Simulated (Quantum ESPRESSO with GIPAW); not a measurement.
# ¹⁵N NMR spectrum of (NH₄)₂SeO₄, calculated

(NH₄)₂SeO₄ (space group C2/m, No. 12). GIPAW with PBEsol, as programmed for Quantum ESPRESSO, gave the shielding tensors, after the atoms had been relaxed with PBEsol-D3(BJ) in the given cell. No reference is used here: the axis counts from the most shielded site, N(1). The spectrum is drawn from the tensors for spinning at 10 kHz in 9.4 T, with lines 1.0 ppm wide; couplings between nuclei are left out.

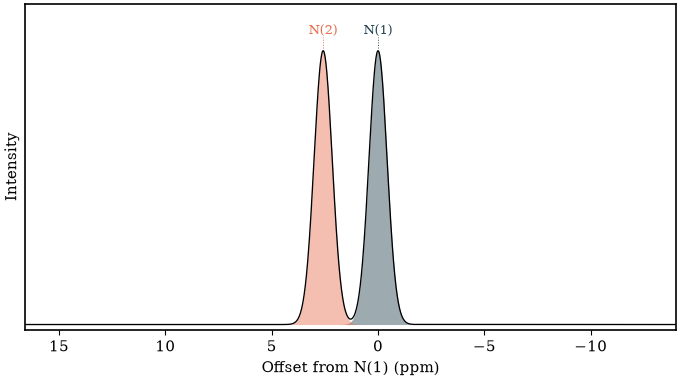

| site | neighbours | atoms in the computed cell | offset (ppm) |
| --- | --- | --- | --- |
| N(2) | four H at 1.04 to 1.06 Å | 2 | 2.6 |
| N(1) | four H at 1.05 to 1.06 Å | 2 | 0.0 |

Each line's area counts the atoms of its site, here 1 : 1 from left to right. The scale runs to the left, so the line farthest to the right belongs to the most shielded site, N(1).

Measured cost of this study's runs, whether or not they are used above (PBEsol, H8SeN2O4, 30 atoms, k-mesh 3×3×2, cutoff 45 Ry), all on 4 MPI ranks of Arm Neoverse V1, shared host:

| program | run | wall time |
| --- | --- | --- |
| Quantum ESPRESSO's pw.x | SCF | 2 min |
| Quantum ESPRESSO's gipaw.x | NMR shieldings | 28 min |

Each time is that of one step. Some steps read the files of earlier runs, which need not all be listed here.

[This study's Quantum ESPRESSO runs used a patched development version (8.0dev).]
